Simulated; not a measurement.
# HfO2: H on a O site, part 2 of 3

What does H on a O site do to the electrons of HfO2? The defect is relaxed in a supercell and its densities are compared with the perfect crystal's.

DFT PBE, scalar-relativistic, plane waves, PAW. Earlier steps stand in the parts before.

### Step 4. The neutral defect

input.yaml

```yaml
crystal:
  lattice:
    - [-5.219463, 5.004764, 5.032685]
    - [5.219463, -5.004764, 5.032685]
    - [5.219463, 5.004764, -5.032685]
  atoms:
    - { symbol: Hf, position: [0.2496258079, 0.133497917, 0.1523610086], spin: 0.06 }
    - { symbol: Hf, position: [0.7591061194, 0.6418060535, 0.1510417948] }
    - { symbol: Hf, position: [0.7562622351, 0.1399224472, 0.6516048456] }
    - { symbol: Hf, position: [0.2557287911, 0.6383605863, 0.6531809923] }
    - { symbol: Hf, position: [0.0104461414, 0.1095775922, 0.3681919346] }
    - { symbol: Hf, position: [0.5162207454, 0.6152771962, 0.3708951014], spin: 0.2 }
    - { symbol: Hf, position: [0.506976525, 0.1058018992, 0.8686966928] }
    - { symbol: Hf, position: [0.0045631122, 0.6050965196, 0.8682409513] }
    - { symbol: Hf, position: [0.9867657493, 0.3841204513, 0.1366745434], spin: 0.06 }
    - { symbol: Hf, position: [0.4902061997, 0.8911793045, 0.1336883146] }
    - { symbol: Hf, position: [0.4836383313, 0.3872700996, 0.6301271769] }
    - { symbol: Hf, position: [0.9905113823, 0.8924060959, 0.6342966605] }
    - { symbol: Hf, position: [0.7337713227, 0.3547768487, 0.3491390952] }
    - { symbol: Hf, position: [0.238925196, 0.8534214387, 0.3497775255] }
    - { symbol: Hf, position: [0.2385707968, 0.3578210918, 0.8544514366] }
    - { symbol: Hf, position: [0.7359789364, 0.8530535286, 0.8476411942] }
    - { symbol: H, position: [0.2397109634, 0.3943218719, 0.2103332903], spin: 0.2 }
    - { symbol: O, position: [0.7263957003, 0.8743824478, 0.2251607659] }
    - { symbol: O, position: [0.7233628683, 0.3740460949, 0.720632533] }
    - { symbol: O, position: [0.2253016462, 0.8735987653, 0.7236324206] }
    - { symbol: O, position: [0.9709820525, -0.0067155479, 0.1005312204] }
    - { symbol: O, position: [0.4795665512, 0.5053527005, 0.1046979699] }
    - { symbol: O, position: [0.4765781202, -0.0006310315, 0.6043918092] }
    - { symbol: O, position: [0.974660619, 0.5008229954, 0.6020254084] }
    - { symbol: O, position: [0.473669945, 0.1162195217, 0.0965518129] }
    - { symbol: O, position: [0.9766737902, 0.6159180292, 0.0992826364] }
    - { symbol: O, position: [0.9763837055, 0.118187714, 0.5990005406] }
    - { symbol: O, position: [0.4720254859, 0.6136459153, 0.591911364] }
    - { symbol: O, position: [0.7283344017, 0.3796460901, 0.1104319553] }
    - { symbol: O, position: [0.2251666795, 0.8786222079, 0.1099435736] }
    - { symbol: O, position: [0.2269299781, 0.3800162994, 0.6146617013] }
    - { symbol: O, position: [0.7270401883, 0.8795198404, 0.6100311717] }
    - { symbol: O, position: [0.2732894371, 0.121972001, 0.4071668447] }
    - { symbol: O, position: [0.7721471421, 0.6298790435, 0.4053328336] }
    - { symbol: O, position: [0.7690182001, 0.125738115, 0.9037210498] }
    - { symbol: O, position: [0.2673057084, 0.628647103, 0.9053133599] }
    - { symbol: O, position: [0.5053794802, 0.3673523013, 0.3819104595] }
    - { symbol: O, position: [0.0199990445, 0.8655318713, 0.3921450682] }
    - { symbol: O, position: [0.0164581567, 0.365036805, 0.8929689271] }
    - { symbol: O, position: [0.5174165972, 0.8637177267, 0.8903722537] }
    - { symbol: O, position: [0.6455846434, 0.1251187143, 0.3988636085] }
    - { symbol: O, position: [0.1544605505, 0.6159703238, 0.3964166371] }
    - { symbol: O, position: [0.1452552147, 0.1271241197, 0.9044436112] }
    - { symbol: O, position: [0.6476777376, 0.621661831, 0.8958006355] }
    - { symbol: O, position: [0.8882725533, 0.2455204712, 0.2736024211] }
    - { symbol: O, position: [0.4044647635, 0.7563410643, 0.2781419252] }
    - { symbol: O, position: [0.397841816, 0.2508082026, 0.7786222588] }
    - { symbol: O, position: [0.9005809522, 0.7526697811, 0.7758294897] }
magnetization:
  spin_polarized: true
basis:
  ecutwfc: 420
  fft_grid_basis: typed
kpoints:
  mp_grid: { grid: [2, 2, 2] }
hamiltonian:
  xc: pbe
  pseudopotentials: { kind: paw }
scf:
  occupations: { method: gaussian, width: 0.05 }
output:
  forces: true
  stress: false
  eigenvalues: true
  bader: true
  write_density: true
  volumetric_format: npy
  populations: true
```

Started as:

```console
dft run input.yaml --threads 4 --pin off --max-ram 10240MiB --backend cpu --events-out ev --progress --plain --runs-dir out
```

Standard output, shortened:

```text
Warning: RAYON_NUM_THREADS=4 ignored (pool sized by the plan → 4); use --threads N
[...]
Pseudopotentials: kind: paw
Pseudopotential: Hf, paw, valence charge 26, recommended cutoff 420 eV (normal), Hf.paw
Pseudopotential: H, paw, valence charge 1, recommended cutoff 420 eV (normal), H.paw
Pseudopotential: O, paw, valence charge 6, recommended cutoff 420 eV (normal), O.paw
Functional definition: PBE
[...]
Crystal: 48 atoms, lattice volume = 525.859 Å³
[...]
    37      O     -1.3267     0.0025     0.0016
    38      O     -1.3333     0.0025     0.0124
    39      O     -1.3297     0.0026     0.0011
    40      O     -1.3148     0.0031     0.0011
    41      O     -1.3213     0.0031     0.0077
    42      O     -1.3230     0.0029     0.0047
    43      O     -1.3183     0.0031     0.0030
    44      O     -1.3335     0.0032     0.0414
    45      O     -1.3151     0.0032     0.0138
    46      O     -1.3163     0.0029     0.0006
    47      O     -1.3182     0.0030     0.0022
  estimated error of the sums over rays = 5.4e-4 e
```

Run time: 4.2 min. Hardware: 4 threads of Arm Neoverse V2, shared host; peak memory 4.9 GiB.

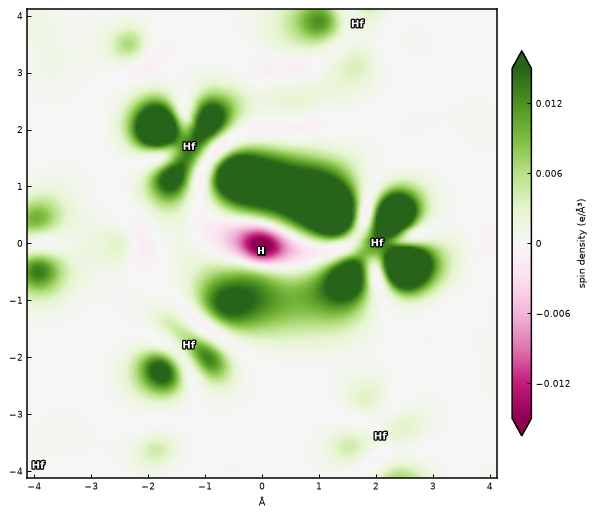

Spin density (up less down): a map on a plane through the defect site (centre) and two of its neighbours.

What does the spin density show?

The supercell carries 1.0 μB.
The unpaired spin is localised: about 70 % lies on the atoms within 3.2 Å of the site, which are 30 % of all atoms; mostly on two Hf atoms 2.0 Å from the site (30 % together), one Hf atom 3.3 Å from the site (10 %), the H atom at the site (10 %) and two O atoms 2.9 Å from the site (15 % together).

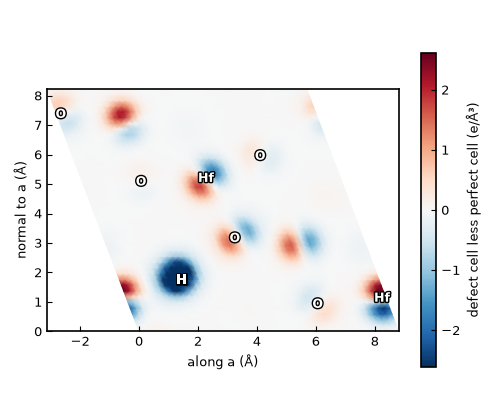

Density of the defect cell less that of the perfect one in a lattice plane of the grid's cell (edges 8.81 and 8.81 Å, at 0.380 of the third edge), which holds Hf and H and O; moved atoms show as pairs of gain and loss.

### Step 5. Energy-resolved densities of the defect cell

input.yaml

```yaml
crystal:
  lattice:
    - [-5.219463, 5.004764, 5.032685]
    - [5.219463, -5.004764, 5.032685]
    - [5.219463, 5.004764, -5.032685]
  atoms:
    - { symbol: Hf, position: [0.2496258079, 0.133497917, 0.1523610086], spin: 0.06 }
    - { symbol: Hf, position: [0.7591061194, 0.6418060535, 0.1510417948] }
    - { symbol: Hf, position: [0.7562622351, 0.1399224472, 0.6516048456] }
    - { symbol: Hf, position: [0.2557287911, 0.6383605863, 0.6531809923] }
    - { symbol: Hf, position: [0.0104461414, 0.1095775922, 0.3681919346], spin: 0.05 }
    - { symbol: Hf, position: [0.5162207454, 0.6152771962, 0.3708951014], spin: 0.01 }
    - { symbol: Hf, position: [0.506976525, 0.1058018992, 0.8686966928] }
    - { symbol: Hf, position: [0.0045631122, 0.6050965196, 0.8682409513] }
    - { symbol: Hf, position: [0.9867657493, 0.3841204513, 0.1366745434], spin: 0.06 }
    - { symbol: Hf, position: [0.4902061997, 0.8911793045, 0.1336883146] }
    - { symbol: Hf, position: [0.4836383313, 0.3872700996, 0.6301271769], spin: 0.01 }
    - { symbol: Hf, position: [0.9905113823, 0.8924060959, 0.6342966605] }
    - { symbol: Hf, position: [0.7337713227, 0.3547768487, 0.3491390952], spin: 0.01 }
    - { symbol: Hf, position: [0.238925196, 0.8534214387, 0.3497775255] }
    - { symbol: Hf, position: [0.2385707968, 0.3578210918, 0.8544514366] }
    - { symbol: Hf, position: [0.7359789364, 0.8530535286, 0.8476411942], spin: 0.01 }
    - { symbol: H, position: [0.2397109634, 0.3943218719, 0.2103332903], spin: 0.02 }
    - { symbol: O, position: [0.7263957003, 0.8743824478, 0.2251607659] }
    - { symbol: O, position: [0.7233628683, 0.3740460949, 0.720632533] }
    - { symbol: O, position: [0.2253016462, 0.8735987653, 0.7236324206] }
    - { symbol: O, position: [0.9709820525, -0.0067155479, 0.1005312204], spin: 0.02 }
    - { symbol: O, position: [0.4795665512, 0.5053527005, 0.1046979699] }
    - { symbol: O, position: [0.4765781202, -0.0006310315, 0.6043918092] }
    - { symbol: O, position: [0.974660619, 0.5008229954, 0.6020254084] }
    - { symbol: O, position: [0.473669945, 0.1162195217, 0.0965518129] }
    - { symbol: O, position: [0.9766737902, 0.6159180292, 0.0992826364], spin: 0.01 }
    - { symbol: O, position: [0.9763837055, 0.118187714, 0.5990005406] }
    - { symbol: O, position: [0.4720254859, 0.6136459153, 0.591911364] }
    - { symbol: O, position: [0.7283344017, 0.3796460901, 0.1104319553] }
    - { symbol: O, position: [0.2251666795, 0.8786222079, 0.1099435736] }
    - { symbol: O, position: [0.2269299781, 0.3800162994, 0.6146617013], spin: 0.01 }
    - { symbol: O, position: [0.7270401883, 0.8795198404, 0.6100311717] }
    - { symbol: O, position: [0.2732894371, 0.121972001, 0.4071668447], spin: 0.02 }
    - { symbol: O, position: [0.7721471421, 0.6298790435, 0.4053328336] }
    - { symbol: O, position: [0.7690182001, 0.125738115, 0.9037210498] }
    - { symbol: O, position: [0.2673057084, 0.628647103, 0.9053133599] }
    - { symbol: O, position: [0.5053794802, 0.3673523013, 0.3819104595] }
    - { symbol: O, position: [0.0199990445, 0.8655318713, 0.3921450682] }
    - { symbol: O, position: [0.0164581567, 0.365036805, 0.8929689271], spin: 0.01 }
    - { symbol: O, position: [0.5174165972, 0.8637177267, 0.8903722537] }
    - { symbol: O, position: [0.6455846434, 0.1251187143, 0.3988636085] }
    - { symbol: O, position: [0.1544605505, 0.6159703238, 0.3964166371] }
    - { symbol: O, position: [0.1452552147, 0.1271241197, 0.9044436112] }
    - { symbol: O, position: [0.6476777376, 0.621661831, 0.8958006355] }
    - { symbol: O, position: [0.8882725533, 0.2455204712, 0.2736024211], spin: 0.01 }
    - { symbol: O, position: [0.4044647635, 0.7563410643, 0.2781419252], spin: 0.01 }
    - { symbol: O, position: [0.397841816, 0.2508082026, 0.7786222588] }
    - { symbol: O, position: [0.9005809522, 0.7526697811, 0.7758294897] }
magnetization:
  spin_polarized: true
basis:
  ecutwfc: 420
  fft_grid_basis: typed
kpoints:
  mp_grid: { grid: [2, 2, 2] }
hamiltonian:
  xc: pbe
  pseudopotentials: { kind: paw }
scf:
  occupations: { method: gaussian, width: 0.05 }
  n_extra_bands: 18
output:
  forces: true
  stress: false
  eigenvalues: true
  bader: false
  write_density: false
  volumetric_format: npy
  populations: true
  band_densities:
    - { e_range: [-0.8, -0.19] }
    - { e_range: [0.18, 0.79] }
    - { e_range: [0.16, 0.37] }
    - { e_range: [-0.4, -0.17] }
  dos:
    e_range: [-30, 8]
    de: 0.02
    method: { smearing: { sigma: 0.03, scheme: gaussian } }
    projected: { site_lists: { H: [H], Hf: [Hf], O: [O] } }
checkpoint:
  read: start.run
  write: ck
  compress: false
  write_wavefunctions: false
  write_every: 100000
```

Started as:

```console
dft run input.yaml --threads 4 --pin off --max-ram 10240MiB --backend cpu --events-out ev --progress --plain --runs-dir out
```

Standard output, shortened:

```text
Warning: the band count 320 (scf.n_extra_bands) hosts the net moment |M| = 0.3200 μB (N_el = 603) but caps the reachable moment at 2·n_bands − N_el = 37.0000 μB, below the 362 bands that the automatic rule leaves for it — a moment growing past the seed, or the majority channel's smearing [...]
Warning: checkpoint.read: spin seed differs: saved ba48dee92b85…, current e11ef55cadd0…; the loaded state replaces the seed-built initial guess (but the starting_ns of a DFT+U solve that opens without the state's occupation matrices), so the run may converge into the producing seed's [...]
Warning: RAYON_NUM_THREADS=4 ignored (pool sized by the plan → 4); use --threads N
[...]
    38      O      6.6604     0.0048
    39      O      6.6583     0.0002
    40      O      6.6621    -0.0005
    41      O      6.6585    -0.0007
    42      O      6.6674     0.0004
    43      O      6.6636     0.0006
    44      O      6.6464     0.0037
    45      O      6.6549     0.0069
    46      O      6.6687     0.0002
    47      O      6.6679     0.0005
  spilling = 0.002468 (of n_electrons = 603.000000)
--- Band densities, each state counted as filled ---
  window                                       electrons  max residual (eV)  cut levels
  e_range: [-0.8, -0.19]             1.000000 + 0.000000             2.0e-6           0
  e_range: [0.18, 0.79]              2.125000 + 2.625000             1.3e-6           0
  e_range: [0.16, 0.37]              0.000000 + 1.000000             7.2e-7           0
  e_range: [-0.4, -0.17]             1.000000 + 0.000000             2.0e-6           0
```

Wall time 5.3 min (4 threads of Arm Neoverse V2, shared host); peak memory 5.1 GiB.

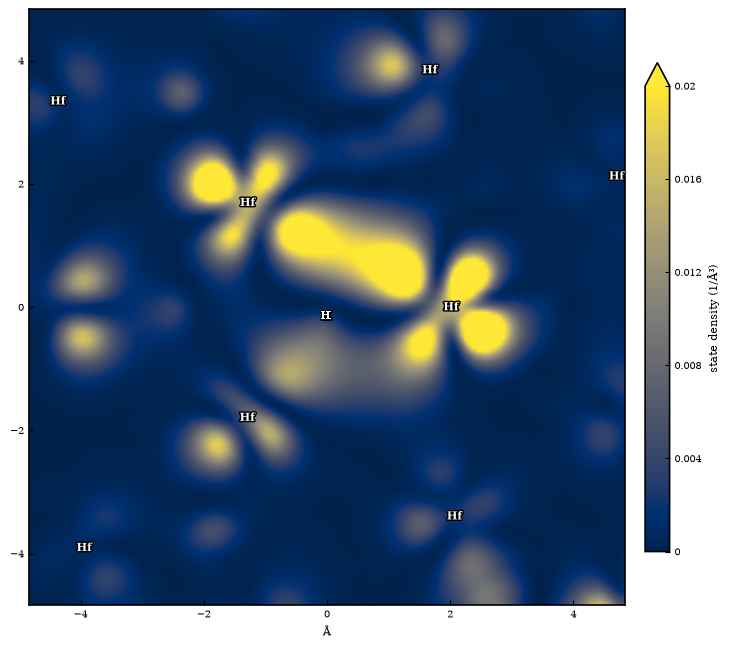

Density of the Kohn–Sham states between +0.16 and +0.37 eV from the Fermi level, scaled to one electron: a map on a plane through the defect site (centre) and two of its neighbours.

Describe this state.

The state is localised: about 60 % lies on the atoms within 3.2 Å of the site, which are 30 % of all atoms; mostly on two Hf atoms 2.0 Å from the site (25 % together), one Hf atom 3.3 Å from the site (10 %), the H atom at the site (10 %) and one O atom 2.9 Å from the site (under 10 %). Its character is Hf 5d (80 %) and O 2p (10 %). The window holds 1 spin-orbital, empty, all of one spin. The perfect supercell's gap is 4.5 eV at this level.

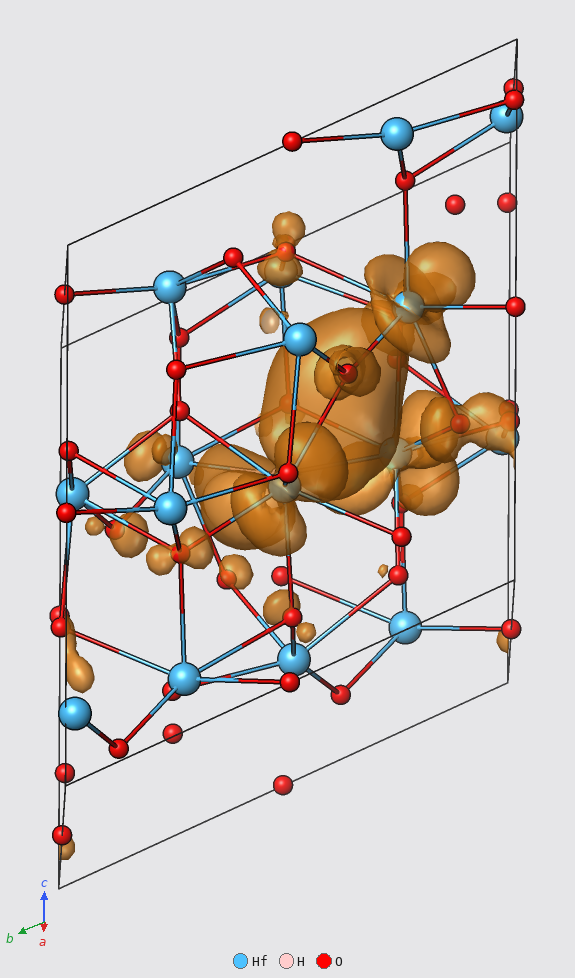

Density of the Kohn–Sham states between −0.40 and −0.17 eV from the Fermi level, scaled to one electron: orange surface at 0.01 1/Å³, in the supercell (defect at the centre) seen at an oblique angle.

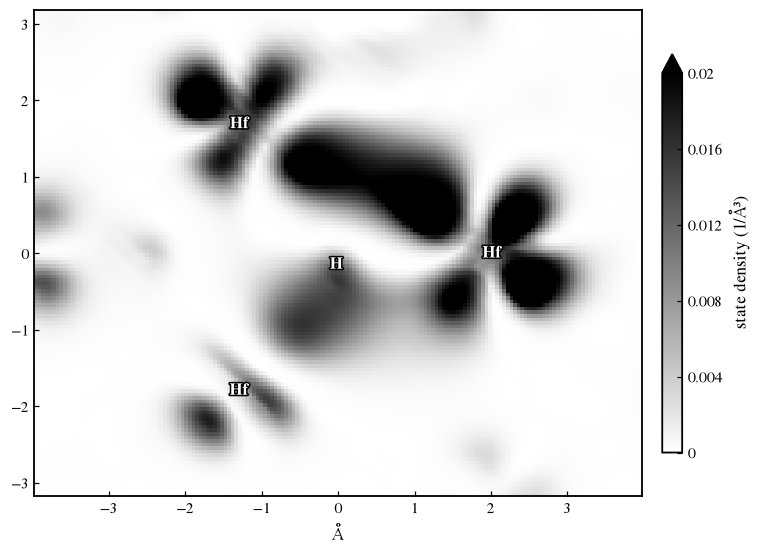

Also shown: a map on a plane through the defect site (centre) and two of its neighbours.

Describe this state.

The state is localised: about 65 % lies on the atoms within 3.2 Å of the site, which are 30 % of all atoms; mostly on two Hf atoms 2.0 Å from the site (25 % together), the H atom at the site (10 %), one Hf atom 3.3 Å from the site (10 %) and two O atoms 2.9 Å from the site (15 % together).
Its character is Hf 5d (75 %) and O 2p (15 %).
The window holds 1 spin-orbital, filled, all of one spin.
The perfect supercell's gap is 4.5 eV at this level.

[end of part 2 of 3]
